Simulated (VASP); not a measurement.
# Interstitial F in a supercell of TiPt3, part 3 of 5

How easily does interstitial F form in TiPt3? The host is relaxed first, then a supercell is run with and without the defect. The start is a cell from a database of measured crystal structures.

VASP 6.6.1, plane waves and PAW; the level of theory is named at each step.

So far. Step 2 (Relaxing the host crystal): The run ended after 3 ionic steps, 0.000 eV below its first step, once forces and stress met EDIFFG = -0.02. Step 3 (The perfect supercell): The host is treated as a metal, as its relaxation found a gap under 0.3 eV or none, and only the neutral defect is run.

The database entry behind the starting cell is an old determination (1943), so it need not match the best structure at ambient conditions.

## 4. Relaxing the atoms

This step: PBEsol; plane waves and PAW (F) (VASP 6.6.1).

System of this step: F2. The cell holds 2 atoms: 2 F. Cell: a = 11.000 Å, b = 11.500 Å, c = 14.000 Å, α = 90.0°, β = 90.0°, γ = 90.0°. Vacuum lies along a, b and c.

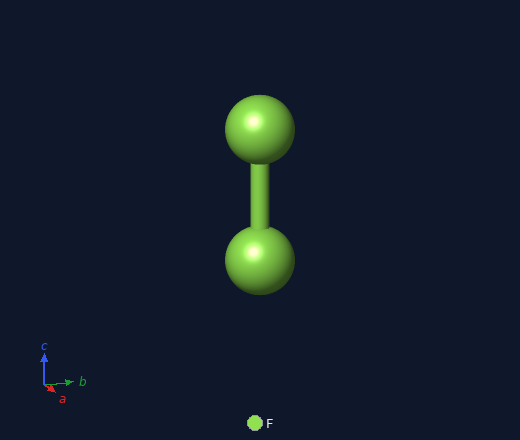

The cell of this step (fluorine green).

The reference for F is the F2 molecule, relaxed in a box at the cutoff of the large cell.

The input, INCAR:

```
SYSTEM = F
PREC = Normal
ENCUT = 400
EDIFF = 1E-05
NELM = 120
ISMEAR = 0
SIGMA = 0.01
LREAL = Auto
ALGO = Fast
GGA = PS
NBANDS = 13
LORBIT = 11
LWAVE = .FALSE.
LCHARG = .FALSE.
NCORE = 4
LASPH = .TRUE.
IBRION = 2
NSW = 20
ISIF = 2
EDIFFG = -0.03
POTIM = 0.4
MAXMIX = 40
ISYM = 0
```

The input, POSCAR:

```
F
1.0
   11.0000000000      0.0000000000      0.0000000000
    0.0000000000     11.5000000000      0.0000000000
    0.0000000000      0.0000000000     14.0000000000
F
2
Direct
    0.5000000000      0.5000000000      0.4496428600
    0.5000000000      0.5000000000      0.5503571400
```

The input, KPOINTS:

```
Automatic mesh
0
Gamma
1 1 1
0 0 0
```

Potentials, in the order of the species: F (PBE family, release 64).

Launch:

```console
$ mpirun -np 4 vasp_gam
```

Log:

```text
[banner, memory and clock lines left out]
running    4 mpi-ranks, on    1 nodes
 distrk:  each k-point on    4 cores,    1 groups
 distr:  one band on    4 cores,    1 groups

 POSCAR found type information on POSCAR F
 POSCAR found :  1 types and       2 ions
|                                                                             |
|               ----> ADVICE to this user running VASP <----                  |
|                                                                             |
|     You have a (more or less) 'small supercell' and for smaller cells       |
|     it is recommended to use the reciprocal-space projection scheme!        |
|     The real-space optimization is not efficient for small cells and it     |
|     is also less accurate ...                                               |
|     Therefore, set LREAL=.FALSE. in the INCAR file.                         |
|                                                                             |

 [... a notice as in an earlier step ...]

 LDA part: xc-table for (Slater+PW92), standard interpolation
 POSCAR, INCAR and KPOINTS ok, starting setup
 FFT: planning ... GRIDC
 FFT: planning ... GRID_SOFT
 FFT: planning ... GRID
 WAVECAR not read
 entering main loop
       N       E                     dE             d eps       ncg     rms          rms(c)
DAV:   1     0.187404788922E+03    0.18740E+03   -0.29587E+03    34   0.491E+02
DAV:   2     0.581740913446E+02   -0.12923E+03   -0.12499E+03    52   0.973E+01
DAV:   3    -0.269629298331E+01   -0.60870E+02   -0.60539E+02    44   0.121E+02
DAV:   4    -0.473851293203E+01   -0.20422E+01   -0.20422E+01    34   0.289E+01
DAV:   5    -0.474175357733E+01   -0.32406E-02   -0.32395E-02    44   0.969E-01    0.796E+00
RMM:   6    -0.401155408981E+01    0.73020E+00   -0.26361E-01    26   0.444E+00    0.444E+00
RMM:   7    -0.386085411386E+01    0.15070E+00   -0.35367E-01    26   0.540E+00    0.505E-01
RMM:   8    -0.385726162201E+01    0.35925E-02   -0.19051E-02    26   0.132E+00    0.727E-02
RMM:   9    -0.385778035373E+01   -0.51873E-03   -0.15977E-03    26   0.355E-01    0.434E-02
RMM:  10    -0.385821289691E+01   -0.43254E-03   -0.32172E-04    26   0.159E-01    0.206E-02
RMM:  11    -0.385832566130E+01   -0.11276E-03   -0.52587E-05    23   0.557E-02    0.957E-03
RMM:  12    -0.385864488123E+01   -0.31922E-03   -0.83024E-05    25   0.646E-02    0.147E-02
RMM:  13    -0.385864217915E+01    0.27021E-05   -0.75608E-06    19   0.196E-02
   1 F= -.38586422E+01 E0= -.38586422E+01  d E =-.385864E+01
 curvature:   0.00 expect dE= 0.000E+00 dE for cont linesearch  0.000E+00
 trial: gam= 0.00000 g(F)=  0.206E-03 g(S)=  0.000E+00 ort = 0.000E+00 (trialstep = 0.100E+01)
 search vector abs. value=  0.206E-03
 bond charge predicted
       N       E                     dE             d eps       ncg     rms          rms(c)
DAV:   1    -0.385865373968E+01   -0.88585E-05   -0.62294E-02    36   0.219E+00    0.814E-02
RMM:   2    -0.385854122797E+01    0.11251E-03   -0.64598E-04    26   0.229E-01    0.549E-02
RMM:   3    -0.385861840060E+01   -0.77173E-04   -0.32581E-04    26   0.155E-01    0.196E-02
RMM:   4    -0.385873336530E+01   -0.11496E-03   -0.23288E-05    20   0.387E-02    0.106E-02
RMM:   5    -0.385875262794E+01   -0.19263E-04   -0.35682E-06    19   0.146E-02    0.757E-03
RMM:   6    -0.385876079384E+01   -0.81659E-05   -0.83722E-06    19   0.224E-02
   2 F= -.38587608E+01 E0= -.38587608E+01  d E =-.118615E-03
 trial-energy change:   -0.000119  1 .order    0.000100   -0.000206    0.000405
 step:   0.3373(harm=  0.3373)  dis= 0.00067  next Energy=    -3.858677 (dE=-0.348E-04)
 bond charge predicted
       N       E                     dE             d eps       ncg     rms          rms(c)
DAV:   1    -0.385887361686E+01   -0.12099E-03   -0.27377E-02    26   0.145E+00    0.522E-02
RMM:   2    -0.385883933142E+01    0.34285E-04   -0.31236E-04    26   0.164E-01    0.711E-03
RMM:   3    -0.385886505493E+01   -0.25724E-04   -0.19394E-05    21   0.410E-02    0.180E-03
RMM:   4    -0.385887630453E+01   -0.11250E-04   -0.18891E-06    19   0.117E-02    0.490E-04
RMM:   5    -0.385888802103E+01   -0.11717E-04   -0.20792E-07    13   0.478E-03    0.620E-04
RMM:   6    -0.385889211572E+01   -0.40947E-05   -0.52057E-07    16   0.511E-03
   3 F= -.38588921E+01 E0= -.38588921E+01  d E =-.249937E-03
 curvature:  -0.17 expect dE=-0.163E-06 dE for cont linesearch -0.163E-06
 trial: gam=-0.06384 g(F)=  0.969E-06 g(S)=  0.000E+00 ort = 0.141E-04 (trialstep = 0.867E+00)
 search vector abs. value=  0.465E-08
 reached required accuracy - stopping structural energy minimisation
```

It took 7.2 s on 4 MPI ranks of Intel Xeon 6975P-C (Granite Rapids), shared host; peak memory 0.83 GiB; 27 s of CPU time.

From OUTCAR (step 4):

```text
 Found      1 irreducible k-points:

   k-points           NKPTS =      1   k-points in BZ     NKDIM =      1   number of bands    NBANDS=     13

   dimension x,y,z NGX =    54 NGY =   56 NGZ =   70
   dimension x,y,z NGXF=   108 NGYF=  112 NGZF=  140

   ENCUT  =  400.0 eV  29.40 Ry    5.42 a.u.  17.94 18.75 22.83*2*pi/ulx,y,z

   NELECT =      14.0000    total number of electrons

 E-fermi :  -9.2816

 k-point     1 :       0.0000    0.0000    0.0000
  band No.  band energies     occupation
    ...
      3     -15.4391      2.00000
      4     -12.7962      2.00000
      5     -12.7946      2.00000
      6      -9.3392      2.00000
      7      -9.3376      2.00000
      8      -5.7922      0.00000
      9      -0.2383      0.00000
     10       0.5235      0.00000
     11       0.6180      0.00000
     12       0.9457      0.00000
    ...

  Total       -2.9100721     -2.8422728     -1.8166450     -0.0000001     -0.0000005      0.0000002
  in kB       -2.6326660     -2.5713298     -1.6434712     -0.0000000     -0.0000005      0.0000002
  external PRESSURE =      -2.2824890 kB  Pullay stress =       0.0000000 kB

  energy-cutoff  :      400.00
  volume of cell :     1771.00
      direct lattice vectors                 reciprocal lattice vectors
    11.000000000  0.000000000  0.000000000     0.090909091  0.000000000  0.000000000
     0.000000000 11.500000000  0.000000000     0.000000000  0.086956522  0.000000000
     0.000000000  0.000000000 14.000000000     0.000000000  0.000000000  0.071428571

 POSITION                                       TOTAL-FORCE (eV/Angst)
 -----------------------------------------------------------------------------------
      5.50000      5.75000      6.29567        -0.000000      0.000002      0.003543
      5.50000      5.75000      7.70433         0.000000     -0.000002     -0.003543
 -----------------------------------------------------------------------------------
    total drift:                                0.000000      0.000000      0.000003

  FREE ENERGIE OF THE ION-ELECTRON SYSTEM (eV)
  ---------------------------------------------------
  free  energy   TOTEN  =        -3.8588921157 eV

  energy  without entropy=       -3.8588921157  energy(sigma->0) =       -3.85889212

 total charge
# of ion       s       p       d       tot
------------------------------------------
    1        1.799   4.136   0.000   5.935
    2        1.799   4.136   0.000   5.935
--------------------------------------------------
tot          3.598   8.272   0.000  11.869

[... 1 part as in an earlier step ...]

[... 3 further parts left out ...]
```

CONTCAR:

```
F
   1.00000000000000
    11.0000000000000000    0.0000000000000000    0.0000000000000000
     0.0000000000000000   11.5000000000000000    0.0000000000000000
     0.0000000000000000    0.0000000000000000   14.0000000000000000
  F
     2
Direct
     0.4999999906129553    0.5000000140086419    0.4496909226519472
     0.5000000093870447    0.4999999859913580    0.5503090773480527
```

No atom moved by 0.005 Å in the relaxation.

Numbers from this step:

| Item | Value |
| --- | --- |
| electronic cycles | 25 |
| electrons | 14 |
| free energy (TOTEN) | -3.859 eV |
| gap between the highest filled and lowest empty level | 3.545 eV |

The run ended after 3 ionic steps, 0.000 eV below its first step, once the forces on the free atoms met EDIFFG = -0.03.

Energy at zero smearing: -3.85889 eV.

## 5. Reference Pt

This step: PBEsol; plane waves and PAW (Pt) (VASP 6.6.1).

System of this step: Pt. The structure is cubic, space group Fm-3m (No. 225). Conventional cell: a = 3.920 Å, b = 3.920 Å, c = 3.920 Å, α = 90.00°, β = 90.00°, γ = 90.00°. Nearest to Pt lie 12 Pt at 2.77 Å.

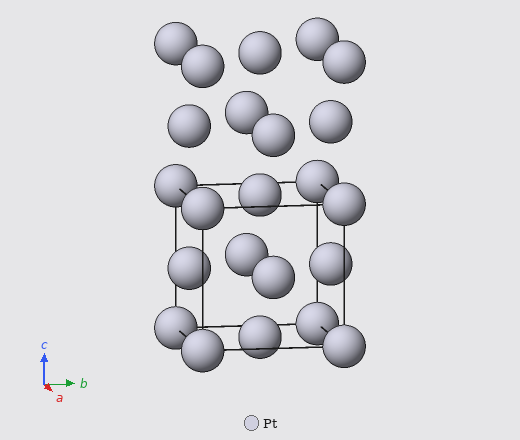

The cell of this step (platinum light grey). 1×1×2 conventional cells are drawn. Some periodic images of atoms are drawn too.

Pt is not exchanged here; its energy serves the host's formation enthalpy.

The input, INCAR:

```
SYSTEM = Pt
PREC = Normal
ENCUT = 400
EDIFF = 1E-05
NELM = 120
ISMEAR = 1
SIGMA = 0.1
LREAL = Auto
ALGO = Fast
GGA = PS
NBANDS = 11
LASPH = .TRUE.
LORBIT = 11
LWAVE = .FALSE.
LCHARG = .FALSE.
KPAR = 4
IBRION = 2
NSW = 25
ISIF = 3
EDIFFG = -0.02
POTIM = 0.4
```

The input, POSCAR:

```
Pt
1.0
    0.0000000000      1.9600000000      1.9600000000
    1.9600000000      0.0000000000      1.9600000000
    1.9600000000      1.9600000000      0.0000000000
Pt
1
Direct
    0.0000000000      0.0000000000      0.0000000000
```

The input, KPOINTS:

```
Automatic mesh
0
Gamma
12 12 12
0 0 0
```

PAW data sets: Pt (PBE family, release 64).

Launch:

```console
$ mpirun -np 4 vasp_std
```

Log:

```text
[banner, memory and clock lines left out]
running    4 mpi-ranks, on    1 nodes
[...]
[... a notice as in an earlier step ...]

 [... a notice as in an earlier step ...]

 LDA part: xc-table for (Slater+PW92), standard interpolation
 POSCAR, INCAR and KPOINTS ok, starting setup
[...]
entering main loop
       N       E                     dE             d eps       ncg     rms          rms(c)
DAV:   1     0.290372038083E+02    0.29037E+02   -0.45127E+03  1712   0.663E+02
DAV:   2    -0.695246368203E+01   -0.35990E+02   -0.34554E+02  1839   0.152E+02
DAV:   3    -0.741283823958E+01   -0.46037E+00   -0.45703E+00  1845   0.158E+01
DAV:   4    -0.741467819863E+01   -0.18400E-02   -0.18399E-02  1824   0.121E+00
[...]
RMM:   9    -0.696540558445E+01    0.11919E-02   -0.21822E-03  1584   0.393E-01    0.408E-02
RMM:  10    -0.696542727639E+01   -0.21692E-04   -0.20341E-04  1579   0.108E-01    0.388E-02
RMM:  11    -0.696542622023E+01    0.10562E-05   -0.14750E-05  1261   0.293E-02
   1 F= -.69654262E+01 E0= -.69646640E+01  d E =-.696543E+01
[... from here on, the cycles between the ionic steps are left out ...]
   2 F= -.69646456E+01 E0= -.69638576E+01  d E =0.780652E-03
   3 F= -.69656094E+01 E0= -.69648409E+01  d E =-.183145E-03
   5 F= -.69656050E+01 E0= -.69648357E+01  d E =-.178777E-03
   7 F= -.69656141E+01 E0= -.69648459E+01  d E =-.187889E-03
   9 F= -.69655123E+01 E0= -.69647390E+01  d E =0.103821E-03
  11 F= -.69656076E+01 E0= -.69648393E+01  d E =0.854816E-05
  13 F= -.69656154E+01 E0= -.69648467E+01  d E =0.722539E-06
  15 F= -.69656166E+01 E0= -.69648477E+01  d E =-.417051E-06
  17 F= -.69656165E+01 E0= -.69648477E+01  d E =-.402366E-06
  19 F= -.69656166E+01 E0= -.69648477E+01  d E =-.426891E-06
  21 F= -.69655886E+01 E0= -.69648215E+01  d E =0.279938E-04
  23 F= -.69656116E+01 E0= -.69648425E+01  d E =0.502113E-05
  24 F= -.69656142E+01 E0= -.69648452E+01  d E =0.235948E-05
  25 F= -.69656154E+01 E0= -.69648465E+01  d E =0.115211E-05
[...]
opt :   0.0032  next Energy=    -6.965617 (dE=-0.280E-06)
```

Wall time 12 s (4 MPI ranks); peak memory 0.41 GiB.

From OUTCAR (step 5):

```text
 k-point     1 :       0.0000    0.0000    0.0000
  band No.  band energies     occupation
    ...
      2       7.3543      2.00000
      3       7.3543      2.00000
      4       7.3543      2.00000
      5       9.5495      2.00000
      6       9.5495      2.00000
      7      25.7871      0.00000
      8      30.7678      0.00000
      9      30.7678      0.00000
     10      30.7678      0.00000
     11      36.0779      0.00000

  Total       -0.0397943     -0.0397943     -0.0397943      0.0000000     -0.0000000      0.0000000
  in kB       -4.2450297     -4.2450297     -4.2450297      0.0000000     -0.0000000      0.0000000
  external PRESSURE =      -4.2450297 kB  Pullay stress =       0.0000000 kB

 POSITION                                       TOTAL-FORCE (eV/Angst)
 -----------------------------------------------------------------------------------
      0.00000      0.00000      0.00000         0.000000      0.000000      0.000000
 -----------------------------------------------------------------------------------
    total drift:                               -0.000000     -0.000000     -0.000000

  FREE ENERGIE OF THE ION-ELECTRON SYSTEM (eV)
  ---------------------------------------------------
  free  energy   TOTEN  =        -6.9656154349 eV

  energy  without entropy=       -6.9633085442  energy(sigma->0) =       -6.96484647

[... 1 part as in an earlier step ...]

[... 18 further parts left out ...]
[key lines of the parts left out:]
E-fermi :  11.2013
```

CONTCAR:

```
Pt
   1.00000000000000
     0.0000000000000000    1.9582741678339481    1.9582741678339481
     1.9582741678339481    0.0000000000000000    1.9582741678339481
     1.9582741678339481    1.9582741678339481   -0.0000000000000000
  Pt
     1
Direct
     0.0000000000000000    0.0000000000000000    0.0000000000000000
```

Little changed from the start: no atom moved by 0.005 Å and no cell edge by 0.1 %.

The run used up its steps with a largest force of 0.00 eV/Å at its last finished step, so it is continued.

## 6. Going on with the relaxation

Pt is not exchanged here; its energy serves the host's formation enthalpy.

Changes to INCAR since step 5:

```diff
@@ -16,3 +16,3 @@
 KPAR = 4
-IBRION = 2
+IBRION = 1
 NSW = 25
@@ -20,2 +20,2 @@
 EDIFFG = -0.02
-POTIM = 0.4
+POTIM = 0.3
```

The input, POSCAR:

```
Pt
1.0
    0.0000000000      1.9582741678      1.9582741678
    1.9582741678      0.0000000000      1.9582741678
    1.9582741678      1.9582741678      0.0000000000
Pt
1
Direct
    0.0000000000      0.0000000000      0.0000000000
```

KPOINTS is that of step 5.

Launch:

```console
$ mpirun -np 4 vasp_std
```

Log:

```text
[... set-up lines as in an earlier step ...]
 entering main loop
       N       E                     dE             d eps       ncg     rms          rms(c)
DAV:   1     0.306735828816E+02    0.30674E+02   -0.44946E+03  1672   0.668E+02
DAV:   2    -0.693081728122E+01   -0.37604E+02   -0.36165E+02  1839   0.156E+02
DAV:   3    -0.741229169106E+01   -0.48147E+00   -0.48053E+00  1836   0.163E+01
DAV:   4    -0.741425917119E+01   -0.19675E-02   -0.19674E-02  1836   0.126E+00
DAV:   5    -0.741427474739E+01   -0.15576E-04   -0.15576E-04  1847   0.101E-01    0.135E+01
RMM:   6    -0.701404718455E+01    0.40023E+00   -0.39663E-01  1584   0.530E+00    0.690E+00
RMM:   7    -0.696994188551E+01    0.44105E-01   -0.79990E-02  1584   0.255E+00    0.257E+00
RMM:   8    -0.696674309092E+01    0.31988E-02   -0.14662E-02  1584   0.104E+00    0.912E-01
RMM:   9    -0.696554273319E+01    0.12004E-02   -0.21938E-03  1584   0.394E-01    0.413E-02
RMM:  10    -0.696556446728E+01   -0.21734E-04   -0.20347E-04  1579   0.108E-01    0.391E-02
RMM:  11    -0.696556338220E+01    0.10851E-05   -0.14806E-05  1263   0.292E-02
   1 F= -.69655634E+01 E0= -.69647948E+01  d E =-.696556E+01
 BRION: g(F)=  0.000E+00 g(S)=  0.333E-04
 reached required accuracy - stopping structural energy minimisation
```

It took 2 s on 4 MPI ranks; peak memory 0.39 GiB.

Parts of OUTCAR (step 6):

```text
   NELECT =      10.0000    total number of electrons

 E-fermi :  11.1998

 k-point     1 :       0.0000    0.0000    0.0000
  band No.  band energies     occupation
    ...
      2       7.3529      2.00000
      3       7.3529      2.00000
      4       7.3529      2.00000
      5       9.5480      2.00000
      6       9.5480      2.00000
      7      25.7865      0.00000
      8      30.7672      0.00000
      9      30.7672      0.00000
     10      30.7672      0.00000
     11      36.0778      0.00000

  Total       -0.0195784     -0.0195784     -0.0195784      0.0000000     -0.0000000      0.0000000
  in kB       -2.0885188     -2.0885188     -2.0885188      0.0000000     -0.0000000      0.0000000
  external PRESSURE =      -2.0885188 kB  Pullay stress =       0.0000000 kB

 POSITION                                       TOTAL-FORCE (eV/Angst)
 -----------------------------------------------------------------------------------
      0.00000      0.00000      0.00000         0.000000      0.000000      0.000000
 -----------------------------------------------------------------------------------
    total drift:                               -0.000000      0.000000      0.000000

  FREE ENERGIE OF THE ION-ELECTRON SYSTEM (eV)
  ---------------------------------------------------
  free  energy   TOTEN  =        -6.9655633822 eV

  energy  without entropy=       -6.9632576812  energy(sigma->0) =       -6.96479482

[... 7 parts as in an earlier step ...]

[... 11 further parts left out ...]
```

Little changed from the start: no atom moved by 0.005 Å and no cell edge by 0.1 %.

This step gave:

```yaml
electronic_cycles: 11
electrons: 10
free_energy_toten: -6.966 eV
energy_at_zero_smearing: -6.965 eV
fermi_energy: 11.20 eV
```

The start already met the threshold, so nothing moved.

Energy at zero smearing: -6.96479 eV.

[end of part 3 of 5]

[Lines on the potential files, build, host, timing and source positions are cut from VASP's logs without a mark.]

[Logs are printed without paths, hosts, clocks, repeated set-up lines and the standing remarks that a program may print on its own settings, such as how far it seeks lower states.]

[Hosts, paths, dates, database ids (printed as entryN), source tags and the programs' standing remarks are cut or masked in the printed files.]

[Runs that stopped without an error message from VASP are left out.]

[In band tables of VASP the shares of atoms and orbitals are scaled to a sum of 1 inside the atoms' spheres.]
